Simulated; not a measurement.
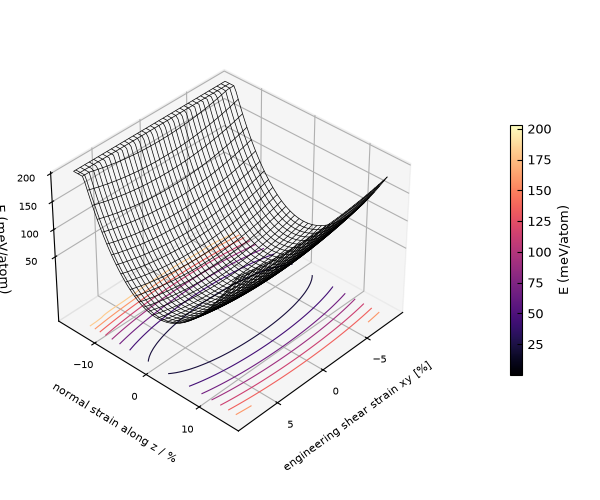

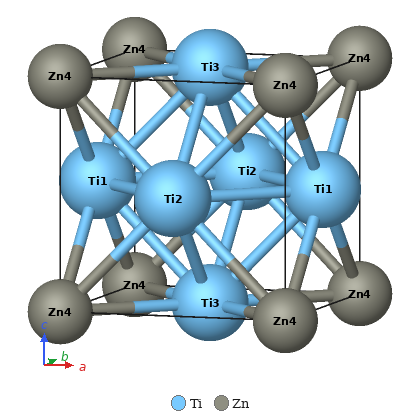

Energy landscape of Ti3Zn (Pm-3m, No. 221; 4 atoms in the cell). The energy is mapped over two homogeneous strains (x, y and z along the cube axes). Coordinates scanned: (1) engineering shear strain xy; (2) normal strain along z. Nothing is relaxed (symmetry fixes all fractional coordinates). Grid: 9 × 9 points; 45 points were computed and 36 follow by symmetry. Points are written as (first, second). Energies are in meV/atom, from the lowest grid point. Theory: DFT LDA, scalar-relativistic, plane waves, PAW. Settings: cutoff 520 eV, k-mesh 10×10×10, gaussian smearing 0.15 eV, no spin polarisation.

Drawn: a relief with its contours projected below, the highest walls cut off. Between grid points the surface is interpolated. The second picture is the structure at the lowest point

### Describe this landscape.

The lowest grid point is at (0 %, 0.00 %). No other kind of well shows on this grid. The highest grid point, (−8 %, −15.00 %), lies 259 meV/atom above the lowest. Round the minimum the two coordinates are nearly uncoupled.

Grid values (meV/atom):

| normal strain along z ↓, engineering shear strain xy → | −8 | −6 | −4 | −2 | 0 | 2 | 4 | 6 | 8 |
| --- | --- | --- | --- | --- | --- | --- | --- | --- | --- |
| 15.00 | 180 | 173 | 169 | 166 | 165 | 166 | 169 | 173 | 180 |
| 11.25 | 115 | 107 | 102 | 99 | 98 | 99 | 102 | 107 | 115 |
| 7.50 | 65 | 56 | 50 | 47 | 46 | 47 | 50 | 56 | 65 |
| 3.75 | 33 | 23 | 17 | 13 | 12 | 13 | 17 | 23 | 33 |
| 0.00 | 22 | 12 | 5 | 1 | 0 | 1 | 5 | 12 | 22 |
| −3.75 | 36 | 26 | 19 | 15 | 13 | 15 | 19 | 26 | 36 |
| −7.50 | 78 | 68 | 61 | 56 | 55 | 56 | 61 | 68 | 78 |
| −11.25 | 151 | 141 | 134 | 130 | 128 | 130 | 134 | 141 | 151 |
| −15.00 | 259 | 249 | 242 | 238 | 237 | 238 | 242 | 249 | 259 |

The whole map (45 points run) took 6.2 min on 2 threads of Intel(R) Xeon(R) Platinum 8488C (Sapphire Rapids) (shared host).
